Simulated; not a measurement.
# Optical spectrum of BaO, level by level

Settings are changed, step by step, from a base run on BaO. The cell comes from an older database entry, whose edges can differ from later determinations, mostly by under a per cent.

Main program and level: unnamed code; DFT, PBE, plane-wave PAW, default files, scalar-relativistic, independent-particle optical response without local fields.

The database entry behind the starting cell differs from later determinations by our own check (about 0.7 % short), so it need not match the best structure at ambient conditions.

## Step 1: Set-up

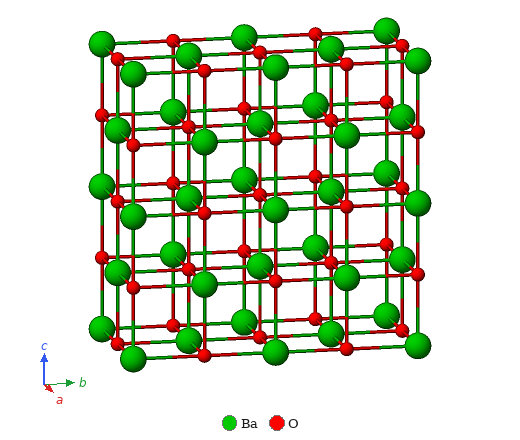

The starting structure, seen slightly off an axis (barium green, oxygen red). 1×2×2 cells are drawn. This picture shows the conventional cell, with its axes. Some periodic images of atoms are drawn too.

## Step 2: Spectrum

The spectrum is a sum over vertical transitions between filled and empty bands at the fixed density, so many empty bands are needed.

The input, input.yaml:

```yaml
crystal:
  lattice:
    - [0.0, 2.75, 2.75]
    - [2.75, 0.0, 2.75]
    - [2.75, 2.75, 0.0]
  atoms:
    - { symbol: Ba, position: [0.0, 0.0, 0.0] }
    - { symbol: O, position: [0.5, 0.5, 0.5] }
kpoints:
  mp_grid: { grid: [7, 7, 7] }
scf:
  occupations: { method: fixed }
hamiltonian:
  xc: pbe
  pseudopotentials: { kind: paw }
output:
  optics:
    e_range: [0, 22]
    de: 0.05
    sigma: 0.1
    nscf_kmesh: { grid: [12, 12, 12] }
    bands: { spectra_wanted_up_to: 22 }
```

Run with:

```console
$ dft run input.yaml --threads 4 --pin off --max-ram 8192MiB --backend cpu --events-out ev --progress --plain --runs-dir out
```

Numbers of over 12 decimals in the logs are rounded to 6 here.

The log of the run:

```text
[...]
Crystal: 2 atoms, lattice volume = 41.594 Å³
Basis set: ecut = 420 eV, 869 PW (Γ)
Bands: 12, of which v1, the nominal top of the filled ones, is band 8 counted from 1 (7 counted from 0)
[...]
Space group: Fm-3m (ITA 225), of the structure as read, at distance tolerance 3.5e-5 Å
k-points: 20 of 343
[...]
preconditioner: auto → none  [insulator: Δε(μ)=2.089 eV  Ē_g=13.352 eV  n_scr=14 (ndim 8)  ℏωp=21.5 eV  f_vac=0.000  ε∞_Penn≈3.6]
[...]
SCF 1 converged in 10 iterations: F = -6519.530940 eV  dr2 = 2.66e-13
[...]
SCF converged after 10 iterations
Free energy (F): -6519.530940 eV
[...]
Fermi energy:    8.827352 eV
[...]
(head of the table of spectra)
# eps_inf(xx yy zz) = 4.400893 4.400893 4.400893
# eps_inf_bands = all
# eps_inf_summed_bands(xx yy zz) = 4.356434 4.356434 4.356434
# eps_inf_completed(xx yy zz) = 4.400893 4.400893 4.400893
# k_sum = mesh_cells
# eps2_relative_error = 0.0021
# eps_inf_relative_error = 0.0038
# f_sum_n_eff(xx yy zz) = 12.850272 12.850272 12.850272 of n_electrons = 16.000000
# f_sum_n_eff_momentum_only(xx yy zz) = 11.584430 11.584430 11.584430
# n_bands = 31
# n_bands_set_by = photon_energy
# valid_up_to_ev = 26.037447
# evaluated_top_ev = 55.850000
# all_electron_strengths = true
# band_completion = completed
# lanczos_steps = 8
# wanted_up_to_ev = 22.000000
# change_inside_cells = 0.0002 (estimated)
```

Run time: 3.4 s. Hardware: 4 threads of Intel Xeon 6975P-C (Granite Rapids), shared host; peak memory 0.78 GiB.

This step gave:

* electronic dielectric constant ε∞, mean over x, y and z (by symmetry where fewer were run): 4.401
* absorption onset, first axis (α over 10⁴ cm⁻¹, or the direct gap if that lies higher): 2.239 eV
* main peak of Im epsilon, first axis: 7.793 eV
* centre of weight of the strongest loss peak in the window: 11.52 eV
* photocurrent from vertical transitions in a film 500 nm thick on a perfect mirror (two passes), AM1.5G, no front reflection, all carriers collected: 10.21 mA/cm²
* least direct gap on the mesh: 1.968 eV
* bands summed: 31
* spectra valid up to: 26.04 eV
* program's estimate of the k-sum error in Im epsilon: 0.21 %
* electrons in the f-sum: 12.85

The Im ε, any direction has structure finer than the step of the table below, so its rows give means over 1 eV, whole bins alone (the curve runs from 0 to 22 eV). Peaks (eV: height): 6.5: 5.70, 7.8: 7.73, 10.5: 2.88, 14.7: 3.54, 18.4: 3.44, 21.2: 3.35.

Im ε, any direction against photon energy; means over each step:

| photon energy (eV) | Im ε, any direction |
| --- | --- |
| 1 | 0 |
| 2 | 0.138 |
| 3 | 0.814 |
| 4 | 1.01 |
| 5 | 1.87 |
| 6 | 3.46 |
| 7 | 5.01 |
| 8 | 5.89 |
| 9 | 3.88 |
| 10 | 2.30 |
| 11 | 1.81 |
| 12 | 0.549 |
| 13 | 0.840 |
| 14 | 2.78 |
| 15 | 2.95 |
| 16 | 2.41 |
| 17 | 2.52 |
| 18 | 2.97 |
| 19 | 2.39 |
| 20 | 1.62 |
| 21 | 2.43 |

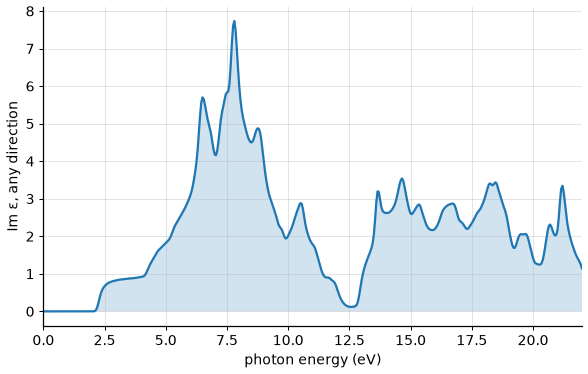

Im ε, any direction against photon energy.

## Step 3: Sum at the mesh points, 11×11×11

Without k·p interpolation the sum runs over the mesh points alone, as most programs do it; it is cheaper and noisier.

input.yaml, as its differences from that of step 2:

```diff
@@ -20,3 +20,4 @@
     sigma: 0.1
-    nscf_kmesh: { grid: [12, 12, 12] }
+    nscf_kmesh: { grid: [11, 11, 11] }
+    kdotp_interpolation: "off"
     bands: { spectra_wanted_up_to: 22 }
```

The log of the run:

```text
[...]
Crystal: 2 atoms, lattice volume = 41.594 Å³
Basis set: ecut = 420 eV, 869 PW (Γ)
Bands: 12, of which v1, the nominal top of the filled ones, is band 8 counted from 1 (7 counted from 0)
[...]
k-points: 20 of 343
[...]
SCF 1 converged in 10 iterations: F = -6519.530940 eV  dr2 = 2.66e-13
[...]
SCF converged after 10 iterations
Free energy (F): -6519.530940 eV
[...]
Fermi energy:    8.827352 eV
[...]
(head of the table of spectra)
# eps_inf(xx yy zz) = 4.401038 4.401038 4.401038
# eps_inf_bands = all
# eps_inf_summed_bands(xx yy zz) = 4.352169 4.352169 4.352169
# eps_inf_completed(xx yy zz) = 4.401038 4.401038 4.401038
# k_sum = mesh_points (output.optics.kdotp_interpolation: off)
# eps_inf_relative_error = 0.0058
# f_sum_n_eff(xx yy zz) = 12.716366 12.716366 12.716366 of n_electrons = 16.000000
# f_sum_n_eff_momentum_only(xx yy zz) = 11.486827 11.486827 11.486827
# n_bands = 30
# n_bands_set_by = photon_energy
# valid_up_to_ev = 24.166104
# evaluated_top_ev = 53.700000
# all_electron_strengths = true
# band_completion = completed
# lanczos_steps = 9
# wanted_up_to_ev = 22.000000
```

It took 1.6 s on 4 threads; peak memory 0.37 GiB.

This step gave:

```
least direct gap on the mesh : 2.101 eV
bands summed                 : 30
spectra valid up to          : 24.17 eV
electrons in the f-sum       : 12.72
```

The sum runs over mesh points 0.18 Å⁻¹ apart with no interpolation, so peaks are partly noise of the mesh and static values carry its error.

The Im ε has structure finer than the step of the table below, so its rows give means over 1 eV, whole bins alone (the curve runs from 0 to 22 eV). Peaks (eV: height): base run 6.5: 5.70, 7.8: 7.73, 10.5: 2.88, 14.7: 3.54, 18.4: 3.44, 21.2: 3.35; sum at the mesh points, 11×11×11 6.0: 4.51, 6.7: 6.75, 7.5: 7.54, 8.0: 7.68, 8.4: 5.73, 16.4: 4.15, 18.4: 3.92.

The runs together. Im ε against photon energy; means over each step:

| photon energy (eV) | base run | sum at the mesh points, 11×11×11 |
| --- | --- | --- |
| 1 | 0 | 0 |
| 2 | 0.138 | 0.100 |
| 3 | 0.814 | 0.882 |
| 4 | 1.01 | 0.883 |
| 5 | 1.87 | 2.02 |
| 6 | 3.46 | 3.36 |
| 7 | 5.01 | 5.00 |
| 8 | 5.89 | 5.94 |
| 9 | 3.88 | 3.81 |
| 10 | 2.30 | 2.37 |
| 11 | 1.81 | 1.81 |
| 12 | 0.549 | 0.551 |
| 13 | 0.840 | 0.804 |
| 14 | 2.78 | 2.85 |
| 15 | 2.95 | 2.84 |
| 16 | 2.41 | 2.56 |
| 17 | 2.52 | 2.42 |
| 18 | 2.97 | 3.04 |
| 19 | 2.39 | 2.35 |
| 20 | 1.62 | 1.61 |
| 21 | 2.43 | 2.42 |

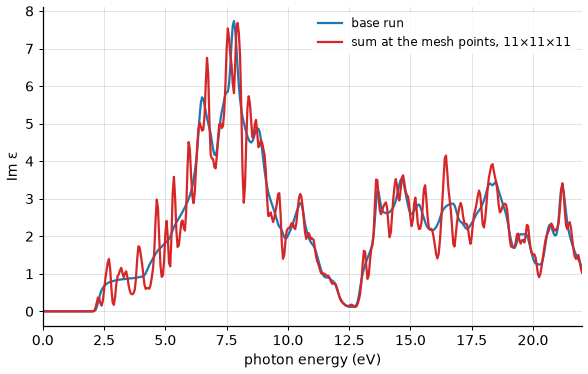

Im ε against photon energy.

ε∞ stays at 4.40 and the least direct gap goes from 1.97 to 2.10 eV, in 48 % of the base run's time.

## Step 4: Norm-conserving files

Norm-conserving potentials need a higher cutoff and treat the core region otherwise than PAW, so they check the potentials.

This step: DFT, PBE, plane waves, norm-conserving files, scalar-relativistic, independent-particle optical response without local fields.

input.yaml, the sections that differ from step 3:

```yaml
hamiltonian:
  xc: pbe
  pseudopotentials: { kind: nc }
output:
  optics:
    e_range: [0, 22]
    de: 0.05
    sigma: 0.1
    nscf_kmesh: { grid: [12, 12, 12] }
    bands: { spectra_wanted_up_to: 22 }
# crystal, kpoints, scf: as in step 3
```

The log of the run:

```text
[...]
Crystal: 2 atoms, lattice volume = 41.594 Å³
Basis set: ecut = 1240 eV, 4111 PW (Γ)
Bands: 12, of which v1, the nominal top of the filled ones, is band 8 counted from 1 (7 counted from 0)
[...]
k-points: 20 of 343
[...]
SCF 1 converged in 9 iterations: F = -1228.326660 eV  dr2 = 1.50e-8
[...]
SCF converged after 9 iterations
Free energy (F): -1228.326660 eV
[...]
Fermi energy:    8.890912 eV
[...]
(head of the table of spectra)
# eps_inf(xx yy zz) = 4.416392 4.416392 4.416392
# eps_inf_bands = all
# eps_inf_summed_bands(xx yy zz) = 4.372432 4.372432 4.372432
# eps_inf_completed(xx yy zz) = 4.416392 4.416392 4.416392
# k_sum = mesh_cells
# eps2_relative_error = 0.0020
# eps_inf_relative_error = 0.0038
# f_sum_n_eff(xx yy zz) = 13.096201 13.096201 13.096201 of n_electrons = 16.000000
# f_sum_n_eff_momentum_only(xx yy zz) = 12.189183 12.189183 12.189183
# n_bands = 31
# n_bands_set_by = photon_energy
# valid_up_to_ev = 26.089890
# evaluated_top_ev = 55.850000
# band_completion = completed
# lanczos_steps = 14
# wanted_up_to_ev = 22.000000
# change_inside_cells = 0.0002 (estimated)
```

The job ended after 8.5 s (4 threads; peak memory 1 GiB; 32 s of CPU time).

Read-outs, printed or worked out from the files:

```
electronic dielectric constant ε∞, mean over x, y and z (by symmetry where fewer were run)                                                          : 4.416
absorption onset, first axis (α over 10⁴ cm⁻¹, or the direct gap if that lies higher)                                                               : 2.241 eV
main peak of Im epsilon, first axis                                                                                                                 : 7.796 eV
centre of weight of the strongest loss peak in the window                                                                                           : 11.49 eV
photocurrent from vertical transitions in a film 500 nm thick on a perfect mirror (two passes), AM1.5G, no front reflection, all carriers collected : 10.18 mA/cm²
least direct gap on the mesh                                                                                                                        : 1.970 eV
bands summed                                                                                                                                        : 31
spectra valid up to                                                                                                                                 : 26.09 eV
program's estimate of the k-sum error in Im epsilon                                                                                                 : 0.2 %
electrons in the f-sum                                                                                                                              : 13.10
```

The Im ε has structure finer than the step of the table below, so its rows give means over 1 eV, whole bins alone (the curve runs from 0 to 22 eV). Peaks (eV: height): base run 6.5: 5.70, 7.8: 7.73, 10.5: 2.88, 14.7: 3.54, 18.4: 3.44, 21.2: 3.35; norm-conserving files 6.5: 5.68, 7.8: 7.75, 10.5: 2.96, 14.7: 3.60, 18.5: 3.54, 21.1: 3.58.

The runs together. The Im ε by photon energy; means over each step:

| photon energy (eV) | base run | norm-conserving files |
| --- | --- | --- |
| 1 | 0 | 0 |
| 2 | 0.138 | 0.136 |
| 3 | 0.814 | 0.804 |
| 4 | 1.01 | 0.995 |
| 5 | 1.87 | 1.86 |
| 6 | 3.46 | 3.44 |
| 7 | 5.01 | 5.00 |
| 8 | 5.89 | 5.91 |
| 9 | 3.88 | 3.93 |
| 10 | 2.30 | 2.35 |
| 11 | 1.81 | 1.76 |
| 12 | 0.549 | 0.494 |
| 13 | 0.840 | 0.855 |
| 14 | 2.78 | 2.82 |
| 15 | 2.95 | 3.00 |
| 16 | 2.41 | 2.45 |
| 17 | 2.52 | 2.58 |
| 18 | 2.97 | 3.05 |
| 19 | 2.39 | 2.49 |
| 20 | 1.62 | 1.65 |
| 21 | 2.43 | 2.56 |

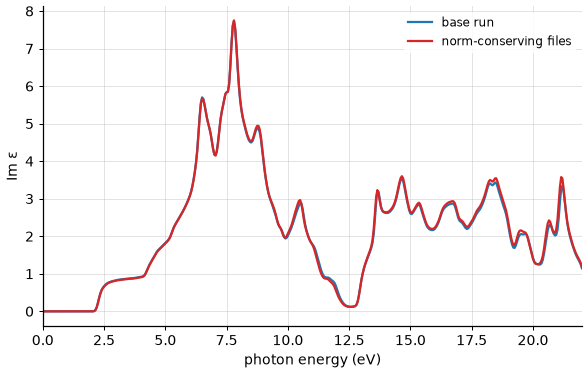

Im ε, plotted against photon energy.

ε∞ goes from 4.40 to 4.42, the least direct gap stays at 1.97 eV, the onset stays at 2.24 eV and the main peak hardly moves (7.793 to 7.796 eV), at 2.5 times the base run's time.

## Step 5: All-electron LAPW

An all-electron basis checks the pseudopotential approximation; it sums at mesh points, without interpolation.

This step: DFT, PBE, all-electron LAPW, scalar-relativistic, independent-particle optical response without local fields.

input.yaml, as its differences from that of step 4:

```diff
@@ -14,3 +14,3 @@
   xc: pbe
-  pseudopotentials: { kind: nc }
+  pseudopotentials: { kind: all_electron, lapw: {} }
 output:
```

The log of the run:

```text
[...]
Crystal: 2 atoms, lattice volume = 41.594 Å³
Basis set: ecut = 234.083117 eV, 331 PW (Γ), exchange–correlation at level 2
Bands: 21, of which v1, the nominal top of the filled ones, is band 17 counted from 1 (16 counted from 0)
[...]
k-points: 20 of 343
[...]
SCF 1 converged in 11 iterations: F = -223423.219915 eV  dr2 = 1.30e-12
[...]
SCF converged after 11 iterations
Free energy (F): -223423.219915 eV
[...]
Fermi energy:    11.629980 eV
[...]
(head of the table of spectra)
# eps_inf(xx yy zz) = 4.417318 4.417318 4.417318
# eps_inf_bands = summed_not_served
# eps_inf_summed_bands(xx yy zz) = 4.417318 4.417318 4.417318
# eps_inf_relative_error = 0.0047
# f_sum_n_eff(xx yy zz) = 23.599731 23.599731 23.599731 of n_electrons = 34.000000
# n_bands = 52
# n_bands_set_by = photon_energy
# valid_up_to_ev = 37.732416
# evaluated_top_ev = 277.050000
```

It took 6 s on 4 threads; peak memory 0.41 GiB.

Read-outs, printed or worked out from the files:

* electronic dielectric constant ε∞, mean over x, y and z (by symmetry where fewer were run): 4.417
* centre of weight of the strongest loss peak in the window: 11.51 eV
* least direct gap on the mesh: 1.968 eV
* bands summed: 52
* spectra valid up to: 37.73 eV
* electrons in the f-sum: 23.60

The sum runs over mesh points 0.16 Å⁻¹ apart with no interpolation, so peaks are partly noise of the mesh and static values carry its error.

The Im ε has structure finer than the step of the table below, so its rows give means over 1 eV, whole bins alone (the curve runs from 0 to 22 eV). Peaks (eV: height): base run 6.5: 5.70, 7.8: 7.73, 10.5: 2.88, 14.7: 3.54, 18.4: 3.44, 21.2: 3.35; all-electron LAPW 6.7: 6.37, 7.4: 6.35, 7.8: 9.57, 8.6: 5.66, 14.5: 3.59, 18.1: 3.62, 21.1: 3.27.

The runs together. The Im ε by photon energy; means over each step:

| photon energy (eV) | base run | all-electron LAPW |
| --- | --- | --- |
| 1 | 0 | 0 |
| 2 | 0.138 | 0.130 |
| 3 | 0.814 | 0.860 |
| 4 | 1.01 | 0.943 |
| 5 | 1.87 | 1.89 |
| 6 | 3.46 | 3.44 |
| 7 | 5.01 | 5.14 |
| 8 | 5.89 | 5.74 |
| 9 | 3.88 | 3.98 |
| 10 | 2.30 | 2.27 |
| 11 | 1.81 | 1.79 |
| 12 | 0.549 | 0.544 |
| 13 | 0.840 | 0.828 |
| 14 | 2.78 | 2.81 |
| 15 | 2.95 | 2.93 |
| 16 | 2.41 | 2.44 |
| 17 | 2.52 | 2.50 |
| 18 | 2.97 | 2.92 |
| 19 | 2.39 | 2.41 |
| 20 | 1.62 | 1.64 |
| 21 | 2.43 | 2.43 |

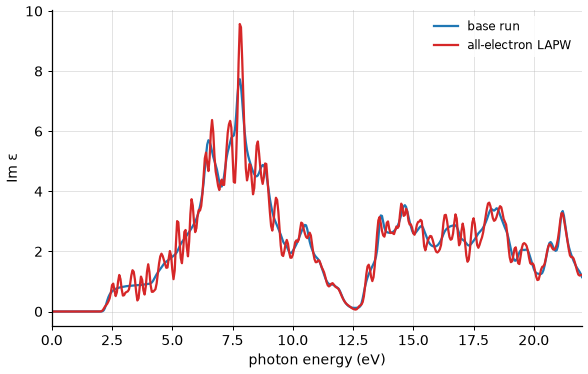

Im ε against photon energy.

ε∞ goes from 4.40 to 4.42, the least direct gap stays at 1.97 eV and the centre of weight of the strongest loss peak stays at 11.5 eV, at 1.8 times the base run's time. This run lacks the estimate for the higher bands; the summed bands alone gave 4.36 in the other. Part of this change is the error of a sum at mesh points without interpolation, not the method.

## Step 6: Cost and result

Times are for 4 threads of Intel Xeon 6975P-C (Granite Rapids), shared host. The series side by side:

| no. | run | least direct gap on the mesh (eV) | electronic dielectric constant ε∞, mean over x, y and z (by symmetry where fewer were run) | time | memory (GiB) |
| --- | --- | --- | --- | --- | --- |
| 1 | spectrum | 1.968 | 4.401 | 3.4 s | 0.78 |
| 2 | sum at the mesh points, 11×11×11 (k not converged) | 2.101 | 4.401 | 1.6 s | 0.37 |
| 3 | norm-conserving files | 1.970 | 4.416 | 8.5 s | 1.0 |
| 4 | all-electron LAPW (k not converged) | 1.968 | 4.417 | 6 s | 0.41 |

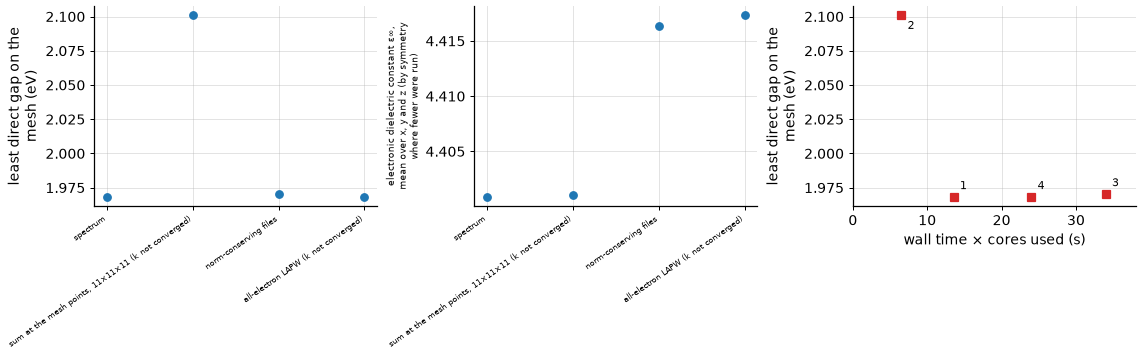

The series as plots; the last panel sets the first result against cost, with the runs numbered as in the table.

## Step 7: What came out

| Quantity | Value |
| --- | --- |
| electronic dielectric constant ε∞, mean over x, y and z (by symmetry where fewer were run) (independent particles) | 4.40 |
| absorption onset, first axis (α over 10⁴ cm⁻¹, or the direct gap if that lies higher) | 2.24 eV |
| main peak of Im epsilon, first axis | 7.79 eV |
| centre of weight of the strongest loss peak in the window, first axis | 11.5 eV |
| photocurrent from vertical transitions in a film 500 nm thick on a perfect mirror (two passes), AM1.5G, no front reflection, all carriers collected | 10.2 mA/cm² |

What this shows: ε∞ moves most in “all-electron LAPW, against the summed bands alone” (+1 %, partly through the sum over k). It changes by under 1 % in “norm-conserving files” and “sum at the mesh points, 11×11×11”. The absorption coefficient passes 10⁴ cm⁻¹ at 2.24 eV, inside the visible range. Across the runs of step 6 the least direct gap on the mesh runs from 1.97 eV (spectrum) to 2.10 eV (sum at the mesh points, 11×11×11 (k not converged)), while the wall time spans a factor of 5.2. Excitons and phonon-assisted transitions are missing, and so are local fields; PBE gaps are as a rule too small, which pulls the onset down and ε∞ up. In the base run ε includes the program's bounded estimate of what the bands above those summed add. Spin-orbit coupling is left out although heavy atoms are present.

[Logs are printed without paths, hosts, clocks, repeated set-up lines and the standing remarks that a program may print on its own settings, such as how far it seeks lower states.]

[Hosts, paths, dates, database ids (printed as entryN), source tags and the programs' standing remarks are cut or masked in the printed files.]
